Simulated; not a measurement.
Mg

Input file:

```
crystal:
  lattice:
    - [3.2093, 0.0, 0.0]
    - [-1.60465, 2.7793353284, 0.0]
    - [0.0, 0.0, 5.2103]
  atoms:
    - { symbol: Mg, position: [0.3333333333, 0.6666666667, 0.25] }
    - { symbol: Mg, position: [0.6666666667, 0.3333333333, 0.75] }
kpoints:
  mp_grid: { grid: [12, 12, 7] }
scf:
  occupations: { method: fermi_dirac, width: 0.05 }
hamiltonian:
  xc: pbe
  pseudopotentials: { kind: paw }
output:
  forces: true
  stress: true
  populations: true
  efg: { quadrupole_moments_barn: { Mg: 0.1994 }, contact_densities: true }
  write_density: true
  write_potential: true
  elf: true
  volumetric_format: npy
```

Launched as:

```sh
dft run input.yaml --threads 1 --pin off --max-ram 3072MiB --backend cpu --events-out ev --progress --plain --runs-dir out
```

Below, planes, directions and counts refer to the conventional cell (a = 3.21 Å, b = 3.21 Å, c = 5.21 Å, α = 90.00°, β = 90.00°, γ = 120.00°).

Space group P6₃/mmc.

Level of theory: DFT, PBE, plane-wave PAW, default files, scalar-relativistic.

### What can the converged valence pseudo-density and electron localisation function tell about the bonding?

Mg–Mg (3.21 Å): ρ at the midpoint is about 0.1 e/Å³; the ELF reaches about 0.55 near the midpoint.

### Does the calculation give a band gap?

It is metallic or semimetallic at this level of theory: no gap opens.

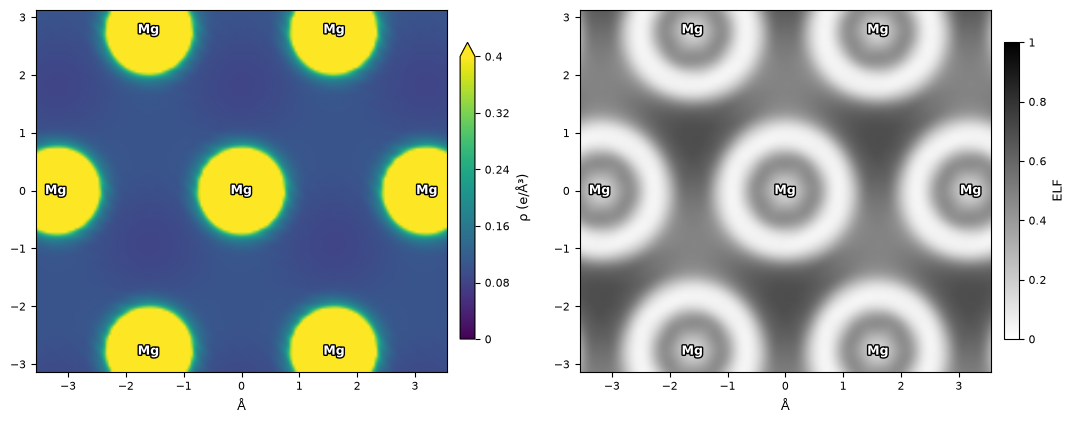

Computed valence pseudo-density and electron localisation function on the (001) plane of the conventional cell, in this order. 

In a PAW calculation such maps are meaningful between the atoms, not at the nuclei.

Timing: the run behind this (2 atoms in its input) took 3 s of wall time on one thread of Arm Neoverse V2, with a peak memory of 0.32 GiB. The host was shared with other jobs. The program was a development build.
